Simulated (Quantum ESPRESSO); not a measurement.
# CaC2: band edges, effective masses and transport, part 4 of 7

Wanted: the gap, valleys, effective masses and constant-relaxation-time transport of CaC2.

Quantum ESPRESSO 7.5; DFT PBEsol, scalar-relativistic, plane waves, PseudoDojo stringent norm-conserving pseudopotentials.

So far, gap on the ground-state mesh (eV): step 2 (a first look on a coarse mesh) 2.34; step 3 (relaxation) 2.14. The relaxed cell has a, b, c = 3.731, 4.846, 5.261 Å (conventional setting).

## Step 5: Bands over the whole zone

Transport needs the bands over the whole zone. They are solved at fixed density on 12×12×12 points, with empty bands.

nscf.in reads:

```
&CONTROL
  verbosity = 'high'
  calculation = 'nscf'
  prefix      = 'x'
  outdir      = './tmp'
  pseudo_dir  = './pseudo'
/
&SYSTEM
  nbnd = 18
  ibrav       = 0
  nat         = 3
  ntyp        = 2
  ecutwfc     = 82.0
  occupations = 'fixed'
/
&ELECTRONS
  diago_full_acc = .true.
  diago_thr_init = 1.0d-9
  conv_thr         = 1.0d-12
  mixing_beta      = 0.7
  electron_maxstep = 100
/
ATOMIC_SPECIES
 Ca     40.0780  Ca.upf
 C      12.0110  C.upf
CELL_PARAMETERS angstrom
    -1.865517651    2.422785114    2.630573866
     1.865517651   -2.422785114    2.630573866
     1.865517651    2.422785114   -2.630573866
ATOMIC_POSITIONS crystal
 Ca     0.000000000   0.000000000   0.000000000
 C      0.370160565   0.500000000   0.870160565
 C      0.629839435   0.500000000   0.129839435
K_POINTS automatic
 12 12 12 0 0 0
```

Run with:

```sh
$ OMP_NUM_THREADS=1 mpirun -n 4 pw.x -nk 4 -in nscf.in > nscf.out
```

Output:

```text
[banner, memory and clock lines left out]
Program PWSCF v.7.5

     Atomic positions and unit cell read from directory:
     ./tmp/x.save/

     Message from routine setup:
     using ibrav=0 with symmetry is DISCOURAGED, use correct ibrav instead

     G-vector sticks info

     bravais-lattice index     =            0
     lattice parameter (alat)  =       7.6224  a.u.
     unit-cell volume          =     320.9382 (a.u.)^3
     number of atoms/cell      =            3
     number of atomic types    =            2
     number of electrons       =        18.00
     number of Kohn-Sham states=           18
     kinetic-energy cutoff     =      82.0000  Ry
     charge density cutoff     =     328.0000  Ry
     Exchange-correlation= PBESOL
                           (   1   4  10   8   0   0   0)

     celldm(1)=   7.622407  celldm(2)=   0.000000  celldm(3)=   0.000000
     celldm(4)=   0.000000  celldm(5)=   0.000000  celldm(6)=   0.000000

     crystal axes: (cart. coord. in units of alat)
               a(1) = (  -0.462494   0.600650   0.652165 )
               a(2) = (   0.462494  -0.600650   0.652165 )
               a(3) = (   0.462494   0.600650  -0.652165 )

     reciprocal axes: (cart. coord. in units 2 pi/alat)
               b(1) = (  0.000000  0.832431  0.766678 )
               b(2) = (  1.081095  0.000000  0.766678 )
               b(3) = (  1.081095  0.832431  0.000000 )

     PseudoPot. # 1 for Ca read from file:
     ./pseudo/Ca.upf
     Pseudo is Norm-conserving + core correction, Zval = 10.0
     Using radial grid of 1746 points,  6 beta functions with:
                l(1) =   0
                l(2) =   0
                l(3) =   1
                l(4) =   1
                l(5) =   2
                l(6) =   2

     PseudoPot. # 2 for C  read from file:
     ./pseudo/C.upf
     Pseudo is Norm-conserving + core correction, Zval =  4.0
     Using radial grid of 1248 points,  4 beta functions with:
                l(1) =   0
                l(2) =   0
                l(3) =   1
                l(4) =   1

     atomic species   valence    mass     pseudopotential
     Ca               10.00    40.07800     Ca( 1.00)
     C                 4.00    12.01100     C ( 1.00)

      8 Sym. Ops., with inversion, found

   Cartesian axes

     site n.     atom                  positions (alat units)
         1        Ca     tau(   1) = (   0.0000000   0.0000000   0.0000000  )
         2        C      tau(   2) = (   0.4624940   0.4446740  -0.0000000  )
         3        C      tau(   3) = (   0.0000000   0.1559762   0.6521646  )

   Crystallographic axes

     site n.     atom                  positions (cryst. coord.)
         1        Ca     tau(   1) = (  0.0000000  0.0000000  0.0000000  )
         2        C      tau(   2) = (  0.3701606  0.5000000  0.8701606  )
         3        C      tau(   3) = (  0.6298394  0.5000000  0.1298394  )

     number of k points=   280
                       cart. coord. in units 2pi/alat
        k(    1) = (   0.0000000   0.0000000   0.0000000), wk =   0.0011574
        k(    2) = (   0.0900913   0.0693693   0.0000000), wk =   0.0046296
        k(    3) = (   0.1801825   0.1387385   0.0000000), wk =   0.0046296
        k(    4) = (   0.2702738   0.2081078   0.0000000), wk =   0.0046296
        k(    5) = (   0.3603651   0.2774771   0.0000000), wk =   0.0046296
        k(    6) = (   0.4504563   0.3468464   0.0000000), wk =   0.0046296
        [...]

                       cryst. coord.
        k(    1) = (   0.0000000   0.0000000   0.0000000), wk =   0.0011574
        k(    2) = (  -0.0000000   0.0000000   0.0833333), wk =   0.0046296
        k(    3) = (  -0.0000000   0.0000000   0.1666667), wk =   0.0046296
        k(    4) = (  -0.0000000   0.0000000   0.2500000), wk =   0.0046296
        k(    5) = (  -0.0000000   0.0000000   0.3333333), wk =   0.0046296
        k(    6) = (   0.0000000  -0.0000000   0.4166667), wk =   0.0046296
        [...]

     Dense  grid:    32171 G-vectors     FFT dimensions: (  45,  45,  45)

     Dynamical RAM for                 wfc:       1.11 MB

     Dynamical RAM for     wfc (w. buffer):       1.11 MB

     Dynamical RAM for           str. fact:       0.98 MB

     Dynamical RAM for           local pot:       0.00 MB

     Dynamical RAM for          nlocal pot:       2.09 MB

     Dynamical RAM for                qrad:       2.91 MB

     Dynamical RAM for          rho,v,vnew:       3.56 MB

     Dynamical RAM for           G-vectors:       2.09 MB

     Dynamical RAM for          h,s,v(r/c):       0.06 MB

     Dynamical RAM for          <psi|beta>:       0.01 MB

     Dynamical RAM for                 psi:       2.21 MB

     Dynamical RAM for                hpsi:       2.21 MB

     Dynamical RAM for      wfcinit/wfcrot:       2.22 MB

     The potential is recalculated from file :
     ./tmp/x.save/charge-density

     Starting wfcs are   13 randomized atomic wfcs +    5 random wfcs

     Band Structure Calculation
     Davidson diagonalization with overlap

     Computing kpt #:     1  of    70 on this pool

     Computing kpt #:     2  of    70 on this pool

     Computing kpt #:     3  of    70 on this pool

     Computing kpt #:     4  of    70 on this pool

     Computing kpt #:     5  of    70 on this pool

     Computing kpt #:     6  of    70 on this pool

     Computing kpt #:     7  of    70 on this pool

     Computing kpt #:     8  of    70 on this pool

     Computing kpt #:     9  of    70 on this pool

     Computing kpt #:    10  of    70 on this pool

     Computing kpt #:    11  of    70 on this pool

     Computing kpt #:    12  of    70 on this pool

     Computing kpt #:    13  of    70 on this pool

     Computing kpt #:    14  of    70 on this pool

     Computing kpt #:    15  of    70 on this pool

     Computing kpt #:    16  of    70 on this pool

[...]
Computing kpt #:    63  of    70 on this pool

     Computing kpt #:    64  of    70 on this pool

     Computing kpt #:    65  of    70 on this pool

     Computing kpt #:    66  of    70 on this pool

     Computing kpt #:    67  of    70 on this pool

     Computing kpt #:    68  of    70 on this pool

     Computing kpt #:    69  of    70 on this pool

     Computing kpt #:    70  of    70 on this pool

     ethr =  1.00E-09,  avg # of iterations = 37.2

     End of band structure calculation

          k = 0.0000 0.0000 0.0000 (  3969 PWs)   bands (ev):

   -33.7097 -14.8129 -14.8066 -14.6855  -7.8314   2.2546   2.2945   4.0307
     4.2806   6.7279   8.0882  10.2353  10.5232  11.2096  13.7694  14.8738
    15.6863  15.6970

          k = 0.0901 0.0694 0.0000 (  3994 PWs)   bands (ev):

   -33.7084 -14.8158 -14.8092 -14.6978  -7.7996   1.7848   2.7236   3.9561
     4.1930   6.8491   8.2961  10.3744  10.4414  11.2634  13.7339  14.7734
    15.3227  16.0390

          k = 0.1802 0.1387 0.0000 (  4010 PWs)   bands (ev):

   -33.7051 -14.8247 -14.8164 -14.7293  -7.7186   1.3625   3.0450   3.7896
     4.0109   7.0865   8.7508  10.3654  10.7309  11.4385  13.6763  14.5161
    14.5660  16.8045

          k = 0.2703 0.2081 0.0000 (  4004 PWs)   bands (ev):

   -33.7006 -14.8412 -14.8262 -14.7653  -7.6230   1.0959   3.1880   3.6200
     3.8718   7.2088   9.0605  10.5734  11.1515  11.7482  13.3969  14.2052
    14.3238  17.5680

     [... levels at further points cut ...]
          k =-1.0811-0.8324-0.7667 (  4086 PWs)   bands (ev):

   -33.6940 -14.9147 -14.9089 -14.7271  -7.4787   1.0997   2.3180   3.4460
     3.6737   8.9153   9.4368  11.2813  12.0103  12.5176  13.0062  14.9143
    14.9387  15.3439

     highest occupied, lowest unoccupied level (ev):     4.5858    6.7279

     XML data file, pseudopotentials, collected wavefunctions
```

Elapsed: 79 s, on 4 MPI ranks of Arm Neoverse V1, shared host; peak memory 0.08 GiB.

This step gave:

```yaml
gap_on_the_band_mesh: 2.142 eV
```

## Step 6: Bands along a path

Eigenvalues along a path through the zone show the dispersion between the points of the mesh.

A path through the symmetry points, for the eye.

bands.in, as its differences from nscf.in of step 5:

```diff
@@ -2,3 +2,3 @@
   verbosity = 'high'
-  calculation = 'nscf'
+  calculation = 'bands'
   prefix      = 'x'
@@ -33,3 +33,12 @@
  C      0.629839435   0.500000000   0.129839435
-K_POINTS automatic
- 12 12 12 0 0 0
+K_POINTS crystal
+ 92
+   0.000000000  0.000000000  0.000000000 1
+   0.062500000  0.062500000 -0.062500000 1
+   0.125000000  0.125000000 -0.125000000 1
+   0.187500000  0.187500000 -0.187500000 1
+   0.250000000  0.250000000 -0.250000000 1
+   0.312500000  0.312500000 -0.312500000 1
+   0.375000000  0.375000000 -0.375000000 1
+   0.437500000  0.437500000 -0.437500000 1
+      [... 84 more points cut here ...]
```

Run with:

```sh
$ OMP_NUM_THREADS=1 mpirun -n 4 pw.x -nk 4 -in bands.in > bands.out
```

Output:

```text
[banner, memory and clock lines left out]
Program PWSCF v.7.5

     Atomic positions and unit cell read from directory:
     ./tmp/x.save/

     Message from routine setup:
     using ibrav=0 with symmetry is DISCOURAGED, use correct ibrav instead

     G-vector sticks info

     bravais-lattice index     =            0
     lattice parameter (alat)  =       7.6224  a.u.
     unit-cell volume          =     320.9382 (a.u.)^3
     number of atoms/cell      =            3
     number of atomic types    =            2
     number of electrons       =        18.00
     number of Kohn-Sham states=           18
     kinetic-energy cutoff     =      82.0000  Ry
     charge density cutoff     =     328.0000  Ry
     Exchange-correlation= PBESOL
                           (   1   4  10   8   0   0   0)

     celldm(1)=   7.622407  celldm(2)=   0.000000  celldm(3)=   0.000000
     celldm(4)=   0.000000  celldm(5)=   0.000000  celldm(6)=   0.000000

     crystal axes: (cart. coord. in units of alat)
               a(1) = (  -0.462494   0.600650   0.652165 )
               a(2) = (   0.462494  -0.600650   0.652165 )
               a(3) = (   0.462494   0.600650  -0.652165 )

     reciprocal axes: (cart. coord. in units 2 pi/alat)
               b(1) = (  0.000000  0.832431  0.766678 )
               b(2) = (  1.081095  0.000000  0.766678 )
               b(3) = (  1.081095  0.832431  0.000000 )

     PseudoPot. # 1 for Ca read from file:
     ./pseudo/Ca.upf
     Pseudo is Norm-conserving + core correction, Zval = 10.0
     Using radial grid of 1746 points,  6 beta functions with:
                l(1) =   0
                l(2) =   0
                l(3) =   1
                l(4) =   1
                l(5) =   2
                l(6) =   2

     PseudoPot. # 2 for C  read from file:
     ./pseudo/C.upf
     Pseudo is Norm-conserving + core correction, Zval =  4.0
     Using radial grid of 1248 points,  4 beta functions with:
                l(1) =   0
                l(2) =   0
                l(3) =   1
                l(4) =   1

     atomic species   valence    mass     pseudopotential
     Ca               10.00    40.07800     Ca( 1.00)
     C                 4.00    12.01100     C ( 1.00)

      8 Sym. Ops., with inversion, found

   Cartesian axes

     site n.     atom                  positions (alat units)
         1        Ca     tau(   1) = (   0.0000000   0.0000000   0.0000000  )
         2        C      tau(   2) = (   0.4624940   0.4446740  -0.0000000  )
         3        C      tau(   3) = (   0.0000000   0.1559762   0.6521646  )

   Crystallographic axes

     site n.     atom                  positions (cryst. coord.)
         1        Ca     tau(   1) = (  0.0000000  0.0000000  0.0000000  )
         2        C      tau(   2) = (  0.3701606  0.5000000  0.8701606  )
         3        C      tau(   3) = (  0.6298394  0.5000000  0.1298394  )

     number of k points=    92
                       cart. coord. in units 2pi/alat
        k(    1) = (   0.0000000   0.0000000   0.0000000), wk =   0.0217391
        k(    2) = (   0.0000000   0.0000000   0.0958347), wk =   0.0217391
        k(    3) = (   0.0000000   0.0000000   0.1916694), wk =   0.0217391
        k(    4) = (  -0.0000000   0.0000000   0.2875041), wk =   0.0217391
        k(    5) = (   0.0000000   0.0000000   0.3833388), wk =   0.0217391
        k(    6) = (   0.0000000  -0.0000000   0.4791735), wk =   0.0217391
        [...]

                       cryst. coord.
        k(    1) = (   0.0000000   0.0000000   0.0000000), wk =   0.0217391
        k(    2) = (   0.0625000   0.0625000  -0.0625000), wk =   0.0217391
        k(    3) = (   0.1250000   0.1250000  -0.1250000), wk =   0.0217391
        k(    4) = (   0.1875000   0.1875000  -0.1875000), wk =   0.0217391
        k(    5) = (   0.2500000   0.2500000  -0.2500000), wk =   0.0217391
        k(    6) = (   0.3125000   0.3125000  -0.3125000), wk =   0.0217391
        [...]

     Dense  grid:    32171 G-vectors     FFT dimensions: (  45,  45,  45)

     Dynamical RAM for                 wfc:       1.11 MB

     Dynamical RAM for     wfc (w. buffer):       1.11 MB

     Dynamical RAM for           str. fact:       0.98 MB

     Dynamical RAM for           local pot:       0.00 MB

     Dynamical RAM for          nlocal pot:       2.09 MB

     Dynamical RAM for                qrad:       2.91 MB

     Dynamical RAM for          rho,v,vnew:       3.56 MB

     Dynamical RAM for           G-vectors:       2.09 MB

     Dynamical RAM for          h,s,v(r/c):       0.06 MB

     Dynamical RAM for          <psi|beta>:       0.01 MB

     Dynamical RAM for                 psi:       2.21 MB

     Dynamical RAM for                hpsi:       2.21 MB

     Dynamical RAM for      wfcinit/wfcrot:       2.22 MB

     The potential is recalculated from file :
     ./tmp/x.save/charge-density

     Starting wfcs are   13 randomized atomic wfcs +    5 random wfcs

     Band Structure Calculation
     Davidson diagonalization with overlap

     Computing kpt #:     1  of    23 on this pool

     Computing kpt #:     2  of    23 on this pool

     Computing kpt #:     3  of    23 on this pool

     Computing kpt #:     4  of    23 on this pool

     Computing kpt #:     5  of    23 on this pool

     Computing kpt #:     6  of    23 on this pool

     Computing kpt #:     7  of    23 on this pool

     Computing kpt #:     8  of    23 on this pool

     Computing kpt #:     9  of    23 on this pool

     Computing kpt #:    10  of    23 on this pool

     Computing kpt #:    11  of    23 on this pool

     Computing kpt #:    12  of    23 on this pool

     Computing kpt #:    13  of    23 on this pool

     Computing kpt #:    14  of    23 on this pool

     Computing kpt #:    15  of    23 on this pool

     Computing kpt #:    16  of    23 on this pool

     Computing kpt #:    17  of    23 on this pool

     Computing kpt #:    18  of    23 on this pool

     Computing kpt #:    19  of    23 on this pool

     Computing kpt #:    20  of    23 on this pool

     Computing kpt #:    21  of    23 on this pool

     Computing kpt #:    22  of    23 on this pool

     Computing kpt #:    23  of    23 on this pool

     ethr =  1.00E-09,  avg # of iterations = 36.2

     End of band structure calculation

          k = 0.0000 0.0000 0.0000 (  3969 PWs)   bands (ev):

   -33.7097 -14.8129 -14.8066 -14.6855  -7.8314   2.2546   2.2945   4.0307
     4.2806   6.7279   8.0882  10.2353  10.5232  11.2096  13.7694  14.8738
    15.6863  15.6970

          k = 0.0000 0.0000 0.0958 (  3993 PWs)   bands (ev):

   -33.7090 -14.8165 -14.8153 -14.6871  -7.7957   2.2067   2.2226   3.9306
     4.2402   6.9428   8.1310  10.1760  10.6424  11.4207  13.7544  14.6610
    15.6720  15.8781

          k = 0.0000 0.0000 0.1917 (  4015 PWs)   bands (ev):

   -33.7073 -14.8378 -14.8268 -14.6914  -7.7024   1.9920   2.1190   3.7342
     4.1359   7.5327   8.2559   9.9460  10.9618  12.0363  13.7602  14.1270
    15.6319  16.2749

          k =-0.0000 0.0000 0.2875 (  4028 PWs)   bands (ev):

   -33.7047 -14.8659 -14.8423 -14.6980  -7.5875   1.7384   1.9645   3.5987
     4.0043   8.3909   8.4513   9.6233  11.3793  12.7963  13.4551  13.8667
    15.5731  16.6109

     [... levels at further points cut ...]
          k = 0.5405 0.4162 0.3833 (  4032 PWs)   bands (ev):

   -33.6915 -14.8734 -14.8589 -14.8440  -7.3301   1.1912   2.5371   2.6410
     3.9059   8.2632   8.9147  10.9353  12.4277  12.8870  13.6352  13.9982
    14.1370  17.0229

     XML data file, pseudopotentials, collected wavefunctions
```

Wall time 26 s (4 MPI ranks); peak memory 0.08 GiB.

Electronic bands along the path, in eV, zero at the Fermi or highest occupied level of the dense run; v1 is the highest filled band, c1 the lowest empty one:

| point | v4 | v3 | v2 | v1 | c1 | c2 | c3 | c4 |
| --- | --- | --- | --- | --- | --- | --- | --- | --- |
| Γ | -2.33 | -2.29 | -0.56 | -0.30 | 2.14 | 3.50 | 5.65 | 5.94 |
| X | -3.49 | -2.27 | -1.14 | -0.91 | 4.33 | 4.85 | 6.70 | 7.42 |
| F2 | -3.53 | -2.03 | -1.78 | -0.76 | 5.20 | 5.63 | 5.78 | 6.46 |
| jump to Σ0 | -3.53 | -2.03 | -1.78 | -0.76 | 5.20 | 5.63 | 5.78 | 6.46 |
| Γ | -2.33 | -2.29 | -0.56 | -0.30 | 2.14 | 3.50 | 5.65 | 5.94 |
| Y0 | -3.54 | -2.25 | -1.06 | -0.92 | 4.35 | 4.92 | 6.57 | 7.40 |
| jump to U0 | -3.54 | -2.25 | -1.06 | -0.92 | 4.35 | 4.92 | 6.57 | 7.40 |
| X | -3.49 | -2.27 | -1.14 | -0.91 | 4.33 | 4.85 | 6.70 | 7.42 |
| jump to Γ | -2.33 | -2.29 | -0.56 | -0.30 | 2.14 | 3.50 | 5.65 | 5.94 |
| R | -3.45 | -2.95 | -1.36 | -0.81 | 4.25 | 6.28 | 6.73 | 7.10 |
| W | -3.40 | -2.05 | -1.95 | -0.68 | 3.68 | 4.33 | 6.35 | 7.84 |
| S | -4.45 | -1.74 | -1.06 | -0.22 | 4.72 | 5.42 | 6.22 | 6.91 |
| Γ | -2.33 | -2.29 | -0.56 | -0.30 | 2.14 | 3.50 | 5.65 | 5.94 |
| T | -3.51 | -1.48 | -1.19 | -0.79 | 2.43 | 3.78 | 7.19 | 7.19 |
| W | -3.40 | -2.05 | -1.95 | -0.68 | 3.68 | 4.33 | 6.35 | 7.84 |

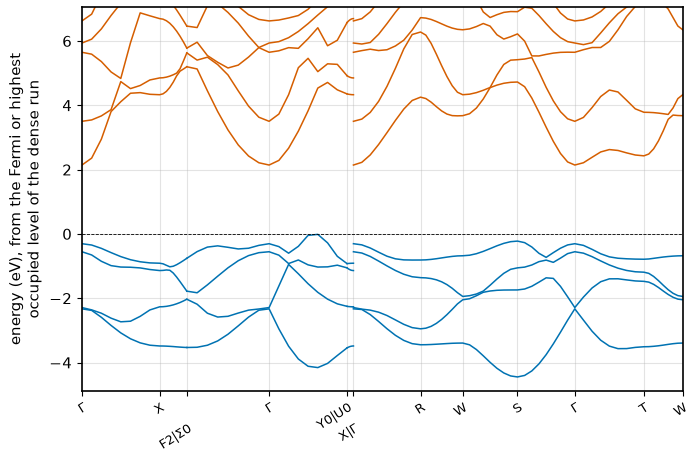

Electronic bands along the path; lines of filled and empty bands in two colours.

On this path the gap is indirect, 2.16 eV, with the valence top between Γ and Y0 and the conduction bottom at Γ. The least direct gap is 2.45 eV.

[end of part 4 of 7]

[Launcher and loader lines and one remark on files are left out of these logs.]

[Logs are printed without paths, hosts, clocks, repeated set-up lines and the standing remarks that a program may print on its own settings, such as how far it seeks lower states.]

[Hosts, paths, dates, database ids (printed as entryN), source tags and the programs' standing remarks are cut or masked in the printed files.]
